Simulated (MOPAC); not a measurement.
# C3H4O3 (ethylene carbonate): PM6-D3H4

Aim: a geometry optimisation of C3H4O3 (ethylene carbonate). 

The results are computed with MOPAC 23.2.5.

1 further run of the same task is left out (set aside as unsound or not needed).

**Experimental background.**

CRC Handbook of Chemistry and Physics quotes, for the gas at 298.15 K: heat of formation -121.5 kcal/mol.

The runs below are set against these values where they give the same quantity.

**1. The molecule**

The species is C3H4O3 (10 atoms), meant as a singlet with charge 0. As SMILES, `O=C1OCCO1`. All atoms were displaced at random from a relaxed shape. The run starts from this shape.

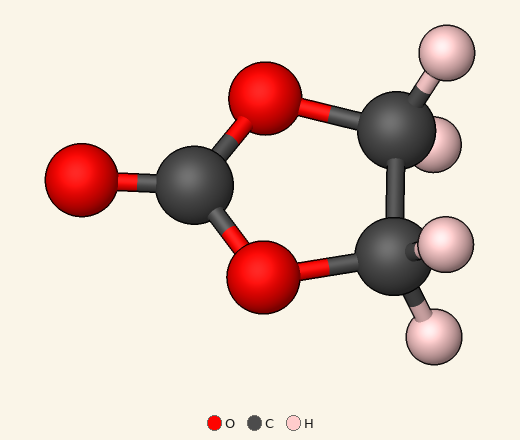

The structure, seen from a chosen angle (oxygen red, carbon dark grey, hydrogen pink).

**2. A structure relaxation at PM6-D3H4**

job.mop reads:

```
PM6-D3H4 DISP MULLIK CYCLES=300 PRECISE GNORM=0.01 AUX(PRECISION=6) THREADS=1
C3H4O3

O     -1.446773    -0.470343     2.200187
C     -0.800138    -0.275083     1.224049
O     -0.666387    -1.144229     0.230898
C      0.153447    -0.604558    -0.786101
C      0.527808     0.819304    -0.258831
O     -0.141356     0.870202     0.999082
H      1.051360    -1.213089    -0.918533
H     -0.407016    -0.552729    -1.736122
H      1.599252     0.955781    -0.092287
H      0.129953     1.622780    -0.892727
```

Started as:

```bash
$ mopac job.mop
```

job.out:

```text
MOPAC v23.2.5
PM6-D3H4 CALCULATION RESULTS
[...]
 *  GNORM      - EXIT WHEN GRADIENT NORM DROPS BELOW 0.010
[...]
           Empirical Formula: C3 H4 O3  =    10 atoms
      MOLECULAR POINT GROUP   :   C2v
[...]
 CYCLE:     1 TIME:   0.000 TIME LEFT:  2.00D  GRAD.:   126.300 HEAT: -114.7000
[...]
 CYCLE:    34 TIME:   0.000 TIME LEFT:  2.00D  GRAD.:     0.008 HEAT: -121.0271
[...]
     SCF FIELD WAS ACHIEVED
[...]
                              SUM =       -121.02707 KCAL/MOL = FINAL HEAT OF FORMATION
          TOTAL ENERGY            =      -1296.33205 EV
          ELECTRONIC ENERGY       =      -4347.47974 EV
          CORE-CORE REPULSION     =       3051.14770 EV
          COSMO AREA              =        109.69 SQUARE ANGSTROMS
          COSMO VOLUME            =         94.70 CUBIC ANGSTROMS
          GRADIENT NORM           =          0.00781          =       0.00247 PER ATOM
          IONIZATION POTENTIAL    =         11.562243 EV
          HOMO LUMO ENERGIES (EV) =        -11.562  0.271
          NO. OF FILLED LEVELS    =         17
          MOLECULAR WEIGHT        =         88.0628         POINT GROUP:  C2v
[...]
                             CARTESIAN COORDINATES
   1    O       -1.468656373    -0.483851045     2.241137950
   2    C       -0.826787592    -0.273375743     1.260321722
   3    O       -0.660402434    -1.164046469     0.210705800
   4    C        0.184237672    -0.582876868    -0.823897176
   5    C        0.540878367     0.816121094    -0.290293211
   6    O       -0.134357974     0.898891645     0.997644728
   7    H        1.055009709    -1.266898458    -0.907377144
   8    H       -0.444843648    -0.567422116    -1.738840785
   9    H        1.619676328     0.948197051    -0.062600294
  10    H        0.119753968     1.647585895    -0.893962601
           Empirical Formula: C3 H4 O3  =    10 atoms
[...]
              NET ATOMIC CHARGES AND DIPOLE CONTRIBUTIONS
  ATOM NO.   TYPE          CHARGE      No. of ELECS.   s-Pop       p-Pop
    1          O          -0.404229        6.4042     1.84793     4.55630
    2          C           0.714410        3.2856     1.06344     2.22215
    3          O          -0.410994        6.4110     1.85943     4.55156
    4          C          -0.068096        4.0681     1.12746     2.94063
    5          C          -0.068100        4.0681     1.12746     2.94064
    6          O          -0.410992        6.4110     1.85943     4.55156
    7          H           0.161999        0.8380     0.83800
    8          H           0.162002        0.8380     0.83800
    9          H           0.162003        0.8380     0.83800
   10          H           0.161996        0.8380     0.83800
 DIPOLE           X         Y         Z       TOTAL
 POINT-CHG.     3.174     1.041    -4.851     5.890
 HYBRID        -0.251    -0.082     0.383     0.465
 SUM            2.924     0.959    -4.468     5.425
[...]
 * JOB ENDED NORMALLY *
[...]
```

Wall time 0.12 s (1 thread of Intel Xeon Platinum 8375C at 2.90GHz (Ice Lake), shared host).

The path in brief:

| step | energy from the first frame kept (eV) | largest force (eV/Å) |
| --- | --- | --- |
| 0 | 0.0000 | 2.9389 |
| 2 | -0.2377 | 0.8887 |
| 4 | -0.2660 | 0.4647 |
| 6 | -0.2716 | 0.2965 |
| 8 | -0.2740 | 0.0571 |
| 10 | -0.2743 | 0.0247 |
| 12 | -0.2743 | 0.0095 |
| 14 | -0.2743 | 0.0063 |
| 16 | -0.2743 | 0.0043 |
| 18 | -0.2743 | 0.0050 |
| 20 | -0.2743 | 0.0047 |
| 22 | -0.2744 | 0.0057 |
| 24 | -0.2744 | 0.0028 |
| 26 | -0.2744 | 0.0022 |
| 28 | -0.2744 | 0.0038 |
| 30 | -0.2744 | 0.0011 |
| 32 | -0.2744 | 0.0003 |
| 33 | -0.2744 | 0.0002 |

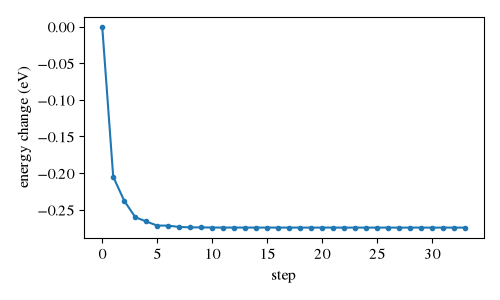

Energy along the run.

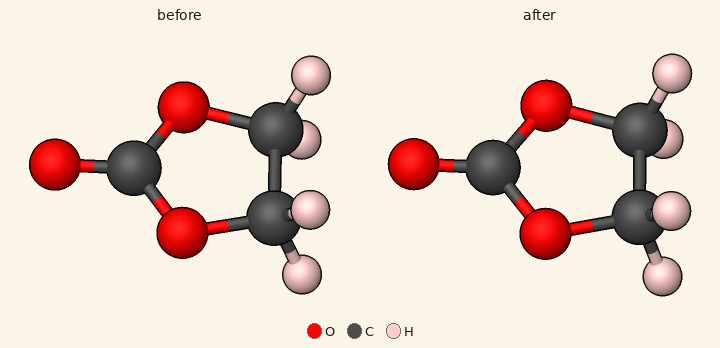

Before and after, at one scale.

After the run. Bond lengths: O1–C2 1.191 Å, C2–O3 1.387 Å, O3–C4 1.457 Å, C4–C5 1.539 Å, C2–O6 1.387 Å, C5–O6 1.457 Å, C4–H7 1.110 Å, C4–H8 1.110 Å, C5–H9 1.110 Å, C5–H10 1.110 Å. Some angles: O1–C2–O3 125.1°, O1–C2–O6 125.1°, O3–C2–O6 109.9°, C2–O3–C4 110.5°, O3–C4–C5 104.5°, C4–C5–O6 104.5°, C2–O6–C5 110.5°, O3–C4–H7 105.2°, O3–C4–H8 105.2°, C5–C4–H7 113.8°.

**3. Outcome**

Level: PM6-D3H4.

```
               quantity            value
total energy at the end     -47.63932 Eh
          dipole moment           5.43 D
            HOMO energy        -11.56 eV
            LUMO energy          0.27 eV
          HOMO–LUMO gap         11.83 eV
      dispersion energy     -3.24 kJ/mol
      heat of formation  -121.0 kcal/mol
```

In words: At the final geometry: Bond lengths: O1–C2 1.191 Å, C2–O3 1.387 Å, O3–C4 1.457 Å, C4–C5 1.539 Å, C2–O6 1.387 Å, C5–O6 1.457 Å, C4–H7 1.110 Å, C4–H8 1.110 Å, C5–H9 1.110 Å, C5–H10 1.110 Å. Some angles: O1–C2–O3 125.1°, O1–C2–O6 125.1°, O3–C2–O6 109.9°, C2–O3–C4 110.5°, O3–C4–C5 104.5°, C4–C5–O6 104.5°, C2–O6–C5 110.5°, O3–C4–H7 105.2°, O3–C4–H8 105.2°, C5–C4–H7 113.8°. The optimisation took 33 steps and changed the energy by -0.274 eV. The measured heat of formation at 298 K is -121.5 kcal/mol (CRC Handbook of Chemistry and Physics); the method is off by +0.5 kcal/mol.
